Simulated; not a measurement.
# Bands of RbNO₃ along high-symmetry lines by LDA, PBEsol and r²SCAN

RbNO₃ in the trigonal space group R32; a = 6.160 Å and c = 9.259 Å. The same cell and path were run with LDA, PBEsol and r²SCAN. Each set has its zero at its own valence-band top.

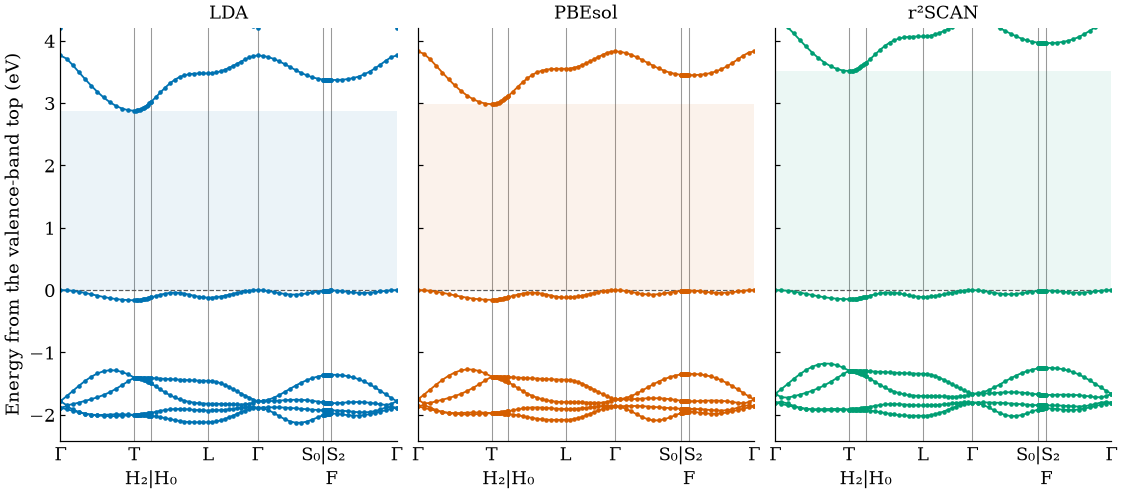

```
functional  gap on the path (eV)  smallest vertical gap (eV)  valence top  conduction bottom
       LDA                  2.88                        3.04            Γ                  T
    PBEsol                  2.98                        3.14            Γ                  T
    r²SCAN                  3.51                        3.66            Γ                  T
```

r²SCAN gives the widest gap on this path, 3.51 eV, and LDA the narrowest, 2.88 eV: 0.63 eV apart. Both band edges stay at the same points. Whether RbNO₃ takes this structure at room conditions isn't tested here.

Values given without a source come from calculations.

Measured cost of the runs behind these results (SCF, bands and DOS, RbNO3, 5 atoms, k-mesh 6×6×6, dense mesh 10×10×10), all on 2 threads of Arm Neoverse V2, shared host:

| level | cutoff | wall time |
| --- | --- | --- |
| LDA | 420 eV | 22 s |
| PBEsol | 420 eV | 22 s |
| r2SCAN | 500 eV | 46 s |
